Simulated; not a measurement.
**Single-point calculation of Co**

Co (slab, 5 atoms in the cell), computed with DFT, PBEsol, plane waves, PAW, spin-polarised.

The structure derives from an entry of the Crystallography Open Database. Figures and captions count atoms from 1; the log counts them from 0 in places.

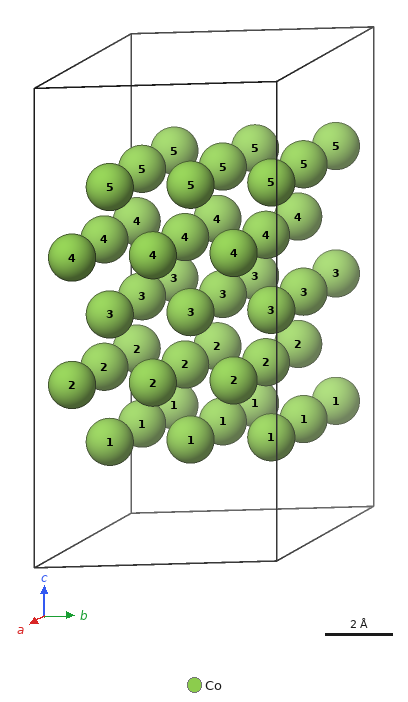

Figure 1. The input geometry (spheres-only view of the 3 × 3 repeat of the cell, with the vacuum cut short, seen slightly off an axis; atoms are numbered from 1 in the order of the input).

**The input**
```yaml
crystal:
  lattice:
    - [2.4564222521, 0.0, 0.0]
    - [-1.228211126, 2.1273240727, 0.0]
    - [0.0, 0.0, 22.9388271283]
  atoms:
    - { symbol: Co, position: [0.3333333333, 0.6666666667, 0.3269565596], spin: 1.8 }
    - { symbol: Co, position: [0.6666666667, 0.3333333333, 0.4134782798], spin: 1.8 }
    - { symbol: Co, position: [0.3333333333, 0.6666666667, 0.5], spin: 1.8 }
    - { symbol: Co, position: [0.6666666667, 0.3333333333, 0.5865217202], spin: 1.8 }
    - { symbol: Co, position: [0.3333333333, 0.6666666667, 0.6730434404], spin: 1.8 }
basis:
  ecutwfc: 420
kpoints:
  mp_grid: { grid: [15, 15, 1] }
hamiltonian:
  xc: pbesol
scf:
  occupations: { method: gaussian, width: 0.1 }
  initial_density: { chi_scale: 0.0 }
output:
  forces: true
  eigenvalues: true
  stress: true
magnetization:
  spin_polarized: true
efield:
  axis: 3
  dipole_correction: true
  ramp_width: 0.04
```

Machine: 1 thread of Intel Xeon (Sapphire Rapids), 32 GiB of memory available, shared host.

Launch command:
```bash
dft run input.yaml --threads 1 --pin off --max-ram 2560MiB --backend cpu --events-out ev --progress --plain --runs-dir out
```

**The program's output**
```
Engine: dft, x86_64-unknown-linux-gnu
Pseudopotentials: kind: paw
Pseudopotential: Co, paw, valence charge 17, recommended cutoff 420 eV (normal), Co.paw
Functional definition: PBEsol
  exchange = pbesol_x
  correlation = pbesol_c
Crystal: 5 atoms, lattice volume = 119.869 Å³
Basis set: ecut = 420 eV, 2255 PW (Γ), exchange–correlation on 36×36×320 points (8 copies of the dense FFT grid, shifted against one another)
Bands: 57, of which v1, the nominal top of the filled ones, is band 43 counted from 1 (42 counted from 0)
Symmetry: 6 space group operations
k-points: 27 of 225 (time reversal used)
Non-local potential: Co, projectors of the file, l = 0: 3, l = 1: 2, l = 2: 3, l = 3: 1
PAW form: soft (Blöchl's): semilocal exchange-correlation on the pseudo side does not see the compensation charge
PAW frozen core: Co, regenerated for the run's functional, and the local potential with it (the file was generated under x = pbe(κ = 0.804, μ = 0.2195149727645171), c = pbe(β = 0.06672455060314922))
PAW one-centre angular grid: Co, 590 points (default); XC on 64 Gauss nodes
Initial density: superposition of atomic densities (chi_scale 0, normalization cell)
Starting moments: Σ|m| = 9 μB on 5 of 5 sites
Initial wavefunctions: pseudopotential atomic-orbital guess
Functional: x = pbesol(κ = 0.804, μ = 0.12345679012345678), c = pbesol(β = 0.046)
SCF iter   1: F=—  HF=-25461.851912 eV  |F-HF|=—  |Δ(HF+E_count)|=         —  Δρ=6.69e-2 (↑2.70e-2 ↓6.69e-2)  dr2=9.65e0  dr2_m=7.44e-1  M=8.681 μB ∫|m|=8.940 μB  β_m=1.00  ethr=3.10e-3  p=0.000 e·Å  D=2.46e-13 V/Å  ΔV_dip=-0.00 eV  dr2_dipole=8.98e-8  V_vac-E_F(+/−)=7.71/7.71 eV  ⟨swp⟩=10.9  Hψ=15988  notcnv=0  defer=59
Mixer restart at iter 1: flushing history
efield: sawtooth ramp at fractional position 0.9800 (placed from the atoms, in the widest stretch of the axis that holds none; the zero of the levels goes with the place), width 0.0400; the density the first Hamiltonian is built on has a dipole p = 0.000 e·Å; the dipole correction subtracts the counter field D = 2.46e-13 V/Å, which shifts the + side's vacuum level by -0.00 eV against the − side's; the planar-averaged density in the ramp window peaks in size at 1.3e-5 e/Å³
preconditioner: auto → LDOS  [metal: Δε(μ)=0.011 eV  Ē_g=7.929 eV  σ=0.100 eV  W_gap=0.06  n_scr=18 (ndim 8)  ℏωp=22.8 eV  f_vac=0.508  D(μ)=5.31/eV (n_scr^D=20)]
spin=Collinear: LDOS preconditioning applied to the charge; magnetization (m = ρ↑ − ρ↓) channel mixes plain (no charge-response kernel on spin).
SCF iter   2: F=—  HF=-25459.738996 eV  |F-HF|=—  |Δ(HF+E_count)|=    2.11e0  Δρ=1.55e-2 (↑1.55e-2 ↓7.73e-3)  dr2=5.50e-1  dr2_m=8.83e-2  M=8.568 μB ∫|m|=9.173 μB  β_m=0.32  ethr=3.10e-3  p=-0.000 e·Å  D=-4.52e-5 V/Å  ΔV_dip=0.00 eV  dr2_dipole=9.23e-8  V_vac-E_F(+/−)=6.71/6.71 eV  ⟨swp⟩=3.4  Hψ=6652  notcnv=0  defer=273
density mixer auto → msr1: a metal under ldos (density of states about μ 2.96 of a free-electron gas's, 18 screened modes)
SCF iter   3: F=—  HF=-25461.310667 eV  |F-HF|=—  |Δ(HF+E_count)|=    1.57e0  Δρ=8.24e-3 (↑8.24e-3 ↓6.16e-3)  dr2=1.12e-1  dr2_m=4.05e-2  M=8.468 μB ∫|m|=9.140 μB  β_m=0.47  ethr=6.47e-4  p=-0.000 e·Å  D=-5.16e-5 V/Å  ΔV_dip=0.00 eV  dr2_dipole=2.30e-8  V_vac-E_F(+/−)=6.11/6.11 eV  ⟨swp⟩=2.9  Hψ=5212  notcnv=0  defer=267
SCF iter   4: F=—  HF=-25462.834226 eV  |F-HF|=—  |Δ(HF+E_count)|=    1.52e0  Δρ=6.50e-3 (↑6.50e-3 ↓4.62e-3)  dr2=8.45e-2  dr2_m=8.61e-3  M=8.433 μB ∫|m|=9.114 μB  β_m=0.60  ethr=1.32e-4  p=-0.000 e·Å  D=-2.96e-5 V/Å  ΔV_dip=0.00 eV  dr2_dipole=4.26e-8  V_vac-E_F(+/−)=5.51/5.51 eV  ⟨swp⟩=3.0  Hψ=6322  notcnv=0  defer=267
SCF iter   5: F=—  HF=-25463.237003 eV  |F-HF|=—  |Δ(HF+E_count)|=   4.03e-1  Δρ=2.87e-3 (↑2.87e-3 ↓2.54e-3)  dr2=2.52e-2  dr2_m=3.85e-4  M=8.400 μB ∫|m|=9.054 μB  β_m=0.80  ethr=9.94e-5  p=-0.000 e·Å  D=-4.48e-6 V/Å  ΔV_dip=0.00 eV  dr2_dipole=3.74e-9  V_vac-E_F(+/−)=5.29/5.29 eV  ⟨swp⟩=2.4  Hψ=6030  notcnv=0  defer=266
SCF iter   6: F=—  HF=-25463.288567 eV  |F-HF|=—  |Δ(HF+E_count)|=   5.16e-2  Δρ=2.49e-3 (↑2.49e-3 ↓1.86e-3)  dr2=1.55e-2  dr2_m=5.07e-4  M=8.382 μB ∫|m|=9.035 μB  β_m=0.74  ethr=2.96e-5  p=-0.000 e·Å  D=-2.52e-6 V/Å  ΔV_dip=0.00 eV  dr2_dipole=3.25e-8  V_vac-E_F(+/−)=5.24/5.24 eV  ⟨swp⟩=2.8  Hψ=6591  notcnv=0  defer=272
SCF iter   7: F=—  HF=-25463.290822 eV  |F-HF|=—  |Δ(HF+E_count)|=   2.26e-3  Δρ=7.98e-4 (↑6.78e-4 ↓7.98e-4)  dr2=1.71e-3  dr2_m=7.55e-5  M=8.372 μB ∫|m|=9.024 μB  β_m=0.71  ethr=1.83e-5  p=0.000 e·Å  D=3.36e-6 V/Å  ΔV_dip=-0.00 eV  dr2_dipole=7.97e-9  V_vac-E_F(+/−)=5.20/5.20 eV  ⟨swp⟩=2.0  Hψ=5163  notcnv=0  defer=271
SCF iter   8: F=—  HF=-25463.290939 eV  |F-HF|=—  |Δ(HF+E_count)|=   1.16e-4  Δρ=3.93e-4 (↑3.93e-4 ↓2.87e-4)  dr2=2.37e-4  dr2_m=4.99e-5  M=8.369 μB ∫|m|=9.022 μB  β_m=0.76  ethr=2.02e-6  p=0.000 e·Å  D=1.19e-6 V/Å  ΔV_dip=-0.00 eV  dr2_dipole=3.66e-10  V_vac-E_F(+/−)=5.17/5.17 eV  ⟨swp⟩=2.9  Hψ=5838  notcnv=0  defer=277
SCF iter   9: F=—  HF=-25463.291022 eV  |F-HF|=—  |Δ(HF+E_count)|=   8.38e-5  Δρ=1.73e-4 (↑7.63e-5 ↓1.73e-4)  dr2=4.00e-5  dr2_m=5.71e-6  M=8.369 μB ∫|m|=9.023 μB  β_m=0.83  ethr=2.79e-7  p=0.000 e·Å  D=1.47e-6 V/Å  ΔV_dip=-0.00 eV  dr2_dipole=7.98e-12  V_vac-E_F(+/−)=5.17/5.17 eV  ⟨swp⟩=2.8  Hψ=5095  notcnv=0  defer=275
SCF iter  10: F=—  HF=-25463.291044 eV  |F-HF|=—  |Δ(HF+E_count)|=   2.14e-5  Δρ=7.71e-5 (↑6.98e-5 ↓7.71e-5)  dr2=2.00e-5  dr2_m=2.63e-7  M=8.369 μB ∫|m|=9.024 μB  β_m=0.67  ethr=4.71e-8  p=0.000 e·Å  D=8.09e-9 V/Å  ΔV_dip=-0.00 eV  dr2_dipole=3.37e-9  V_vac-E_F(+/−)=5.17/5.17 eV  ⟨swp⟩=2.1  Hψ=4429  notcnv=0  defer=275
SCF iter  11: F=—  HF=-25463.291044 eV  |F-HF|=—  |Δ(HF+E_count)|=   5.25e-7  Δρ=3.58e-5 (↑3.58e-5 ↓3.04e-5)  dr2=2.92e-6  dr2_m=3.51e-8  M=8.370 μB ∫|m|=9.025 μB  β_m=0.56  ethr=2.36e-8  p=0.000 e·Å  D=8.78e-7 V/Å  ΔV_dip=-0.00 eV  dr2_dipole=1.53e-9  V_vac-E_F(+/−)=5.17/5.17 eV  ⟨swp⟩=2.8  Hψ=5891  notcnv=0  defer=275
SCF iter  12: F=—  HF=-25463.291044 eV  |F-HF|=—  |Δ(HF+E_count)|=   2.83e-7  Δρ=6.87e-6 (↑5.66e-6 ↓6.87e-6)  dr2=8.88e-8  dr2_m=1.51e-8  M=8.370 μB ∫|m|=9.024 μB  β_m=0.60  ethr=3.43e-9  p=-0.000 e·Å  D=-5.89e-8 V/Å  ΔV_dip=0.00 eV  dr2_dipole=4.30e-11  V_vac-E_F(+/−)=5.16/5.16 eV  ⟨swp⟩=2.6  Hψ=5103  notcnv=0  defer=275
SCF iter  13: F=—  HF=-25463.291044 eV  |F-HF|=—  |Δ(HF+E_count)|=   1.00e-7  Δρ=2.71e-6 (↑2.71e-6 ↓1.62e-6)  dr2=2.11e-8  dr2_m=1.52e-9  M=8.370 μB ∫|m|=9.024 μB  β_m=0.63  ethr=1.04e-10  p=0.000 e·Å  D=5.62e-7 V/Å  ΔV_dip=-0.00 eV  dr2_dipole=2.09e-10  V_vac-E_F(+/−)=5.16/5.16 eV  ⟨swp⟩=2.8  Hψ=5105  notcnv=0  defer=275
SCF iter  14: F=-25463.291044 eV  HF=-25463.291044 eV  |F-HF|=2.60e-8  |Δ(HF+E_count)|=   2.20e-8  Δρ=3.04e-6 (↑1.70e-6 ↓3.04e-6)  dr2=2.87e-8  dr2_m=8.50e-10  M=8.370 μB ∫|m|=9.024 μB  ethr=2.48e-11  p=-0.000 e·Å  D=-3.25e-7 V/Å  ΔV_dip=0.00 eV  dr2_dipole=1.29e-11  V_vac-E_F(+/−)=5.16/5.16 eV  ⟨swp⟩=11.9  Hψ=16699  notcnv=0
SCF 1 converged in 14 iterations: F = -25463.291044 eV  dr2 = 2.87e-8
  greatest PAW one-centre occupation: 1.002 electrons in one spin orbital (limit 2), on the Co atom at site 0 (counted from 0), in its partial waves of l = 1
```

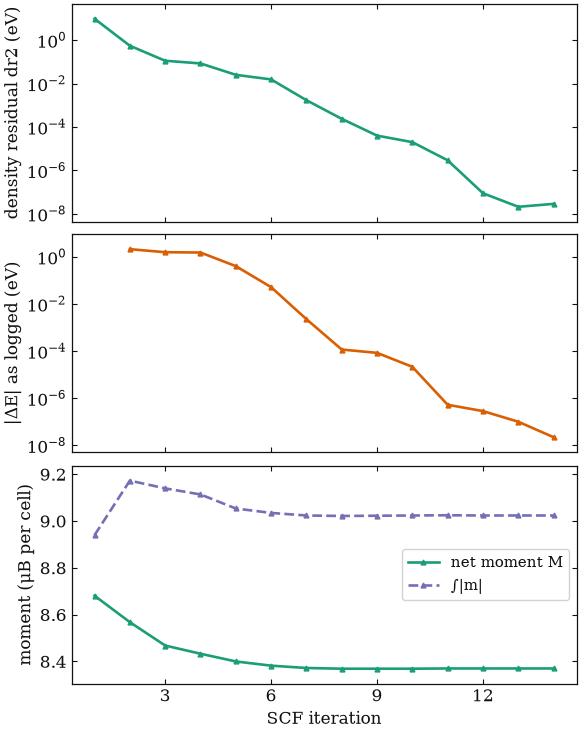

Figure 2. Convergence of the self-consistent field: density residual dr2, size of the energy change and magnetic moment against the SCF iteration. The residual falls almost steadily, with no more than small rises. The net moment goes from 8.7 to 8.4 μB per cell.

```
SCF converged after 14 iterations
Magnetization: 8.3698 μB (46.6849 up, 38.3151 down)
Absolute magnetization: 9.0267 μB (∫|ρ↑−ρ↓|, with the PAW one-centre terms)
Spin contamination: 0.1346 ħ² per cell (⟨S²⟩ above its minimum at these occupations)
Per-site moments (μB) at R_I (Å): [(1.784908760549948, 1.006229283519855), (1.7077894375771132, 1.006229283519855), (1.6517455590335817, 1.006229283519855), (1.7077885810261206, 1.0062292835198545), (1.7849061259553642, 1.0062292835198545)]
Free energy (F): -25463.291044 eV
Harris-Foulkes:  -25463.291044 eV  (|F-HF|=2.60e-8)
Internal energy: -25463.264243 eV  (E = F + TS)
E sigma→0 (E₀):  -25463.277644 eV
Entropy (-TS):   -0.026801 eV (-5.360 meV/atom)
Fermi energy:    5.633787 eV
Dipole field:    D = 0.000006 V/Å  (p = 0.000004 e·Å, saw-weighted, corrected)
Work function:   Φ+ = 5.1643 eV   Φ− = 5.1644 eV
Levels:          The Fermi level and band energies are counted from a zero that moves with the ramp; work functions are not
--- Per-component energies (eV) ---
  E_band       = -2322.078400
  E_kinetic    = 2270.255294
  E_local      = -171344.529682  (includes V_loc(G=0)·N_el)
  E_nonlocal   = 2282.369616
  E_hartree    = 83965.453118
  E_xc         = -787.293180
  E_vxc        = -1020.587221  (∫ρ·V_xc dr)
  E_paw        = -7415.998000  (= ΣΔE_a)
  E_vpaw       = -2440.448797  (= ΣTr[D̂ρ^β])
  E_aug_tail   = 0.000305  (compensation charges beyond the density's cutoff)
  E_efield     = 0.000000  (sawtooth field / dipole correction)
  E_vefield    = 0.000000  (∫n·V_field dr)
  E_ewald      = 65565.536192
  E_core_change = 0.942096  (= ΣΔE_core)
  E_smearing   = -0.026801  (= −TS)
  E_closure    = 0.000000  (closes the sum)
  Σ components = -25463.291044   (vs F -25463.291044, Δ=0.00e0)
--- Forces (eV/Å), atoms counted from 1 ---
  atom   1  Co     0.00000000    -0.00000000     0.32006812
  atom   2  Co    -0.00000000     0.00000000    -0.39858381
  atom   3  Co     0.00000000     0.00000000    -0.00001214
  atom   4  Co     0.00000000    -0.00000000     0.39858065
  atom   5  Co    -0.00000000     0.00000000    -0.32004420
  max |Σ_I F_I| component: 8.61e-6 eV/Å
--- Stress (GPa, compression-positive) ---
       -2.518087       0.000000      -0.000000
        0.000000      -2.518087       0.000000
       -0.000000       0.000000      -1.279719
  P = ⅓ Tr σ = -2.1053 GPa (-21.053 kbar)
--- Band table (eV; the first three rows and the last of 54) ---
  k-point 0 ↑: bands = ["-90.1904", "-90.1832", "-90.0993", "-90.0819", "-90.0808", "-53.7475", "-53.6921", "-53.5416", "-53.4865", "-53.4054", "-53.4054", "-53.3987", "-53.3987", "-53.3879", "-53.3397", "-53.3397", "-53.2872", "-53.2872", "-53.2871", "-53.2871", "-3.4133", "-2.4510", "-1.1091", "-0.0849", "0.1771", "2.6493", "2.6654", "2.8458", "2.8801", "2.8801", "2.8841", "2.8841", "3.0370", "3.0370", "3.1841", "3.1841", "3.2882", "3.2882", "3.3259", "3.8200", "3.8200", "4.1552", "4.1552", "4.5314", "4.5314", "4.7253", "4.7253", "4.8331", "4.8331", "4.9417", "5.6339", "10.4253", "10.7569", "11.6814", "13.1841", "13.6982", "15.8261"]
  k-point 1 ↑: bands = ["-90.1882", "-90.1813", "-90.0976", "-90.0801", "-90.0791", "-53.7429", "-53.6896", "-53.5425", "-53.4886", "-53.4166", "-53.4109", "-53.4089", "-53.4018", "-53.3875", "-53.3505", "-53.3423", "-53.2989", "-53.2986", "-53.2900", "-53.2899", "-3.2539", "-2.2984", "-0.9655", "0.0478", "0.2871", "2.5505", "2.6519", "2.7420", "2.7861", "2.9447", "2.9476", "2.9498", "2.9982", "3.0299", "3.1055", "3.2441", "3.2465", "3.3486", "3.3582", "3.7730", "3.7890", "4.0586", "4.1353", "4.3141", "4.3906", "4.5211", "4.7293", "4.7858", "4.8496", "5.5465", "6.2865", "10.5663", "10.9075", "11.8094", "13.3242", "13.7912", "15.9642"]
  k-point 2 ↑: bands = ["-90.1819", "-90.1757", "-90.0928", "-90.0753", "-90.0745", "-53.7297", "-53.6827", "-53.5480", "-53.4972", "-53.4466", "-53.4377", "-53.4187", "-53.4105", "-53.3925", "-53.3800", "-53.3496", "-53.3319", "-53.3295", "-53.2979", "-53.2977", "-2.7882", "-1.8578", "-0.5613", "0.4167", "0.5853", "2.3403", "2.4184", "2.5487", "2.6685", "2.7364", "2.9444", "2.9567", "3.1268", "3.1269", "3.2221", "3.2528", "3.3043", "3.3847", "3.5491", "3.5585", "3.7483", "3.7509", "4.0398", "4.0981", "4.4332", "4.4962", "4.7376", "4.8884", "5.1720", "6.3625", "7.3690", "10.9851", "11.3593", "12.1886", "13.7439", "14.0836", "16.3805"]
  k-point 26 ↓: bands = ["-88.0566", "-88.0566", "-88.0515", "-87.9041", "-87.9040", "-51.6595", "-51.6541", "-51.6395", "-51.6065", "-51.5974", "-51.5616", "-51.5510", "-51.5081", "-51.4595", "-51.4449", "-51.4442", "-51.4183", "-51.4062", "-51.3338", "-51.3310", "2.4847", "2.6383", "2.6718", "2.7293", "2.7961", "2.8180", "2.8462", "3.2120", "3.3084", "3.8665", "3.9780", "4.0423", "4.4335", "4.4441", "4.5910", "4.5996", "5.2684", "5.4298", "5.9517", "6.4558", "6.4853", "6.5305", "6.6433", "6.7234", "6.7310", "11.4414", "11.9889", "12.0101", "12.1190", "12.3950", "12.5700", "12.6215", "13.7179", "15.2834", "15.6016", "15.7723", "16.9041"]
```

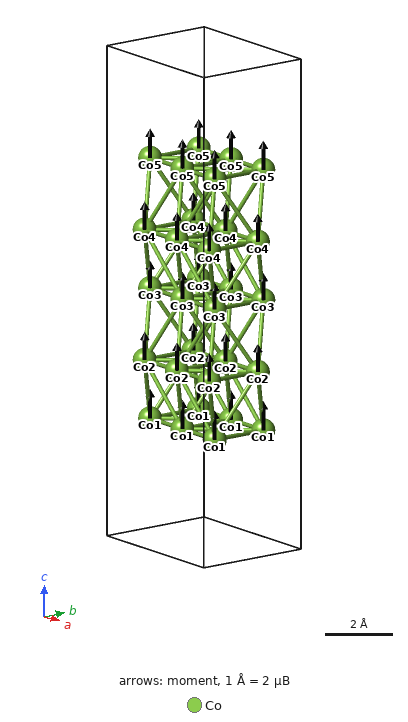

Figure 3. Magnetic moments of the sites as black arrows (ball-and-stick view of the 3 × 2 repeat of the cell, with the vacuum cut short, seen slightly off an axis; atoms are numbered from 1 in the order of the input); small moments hardly show. The run is collinear, so the axis drawn is arbitrary. Site moments: Co1, Co5 (1.78 μB); Co2, Co4 (1.71 μB); Co3 (1.65 μB). They are counted near the atoms and needn't add up to the moment of the cell.

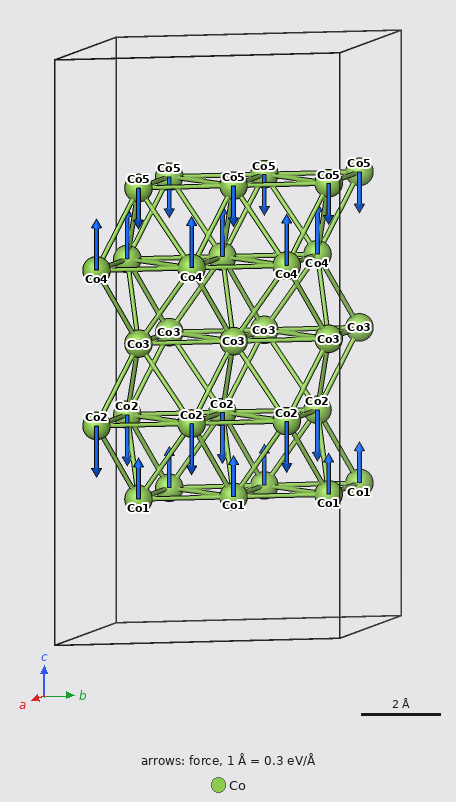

Figure 4. Forces on the atoms as blue arrows (ball-and-stick view of the 2 × 3 repeat of the cell, with the vacuum cut short, seen slightly off an axis; atoms are numbered from 1 in the order of the input). The largest act on Co2, Co4 (0.40 eV/Å); Co1, Co5 (0.32 eV/Å). The geometry is not a stationary point of this energy.

**Key numbers**

| quantity | value |
| --- | --- |
| outcome | converged |
| electrons treated | 85 |
| free energy | −25463.2910 eV |
| Fermi energy | 5.634 eV |
| gap on the k-point mesh | none (metallic) |
| net moment of the cell | 8.37 μB |
| integrated absolute moment | 9.03 μB |
| largest force (length of the vector) | 0.399 eV/Å |
| wall time | 47 s |
| peak memory | 0.59 GiB |

Settings chosen away from the usual ones: scf.initial_density.chi_scale set to 0.0.
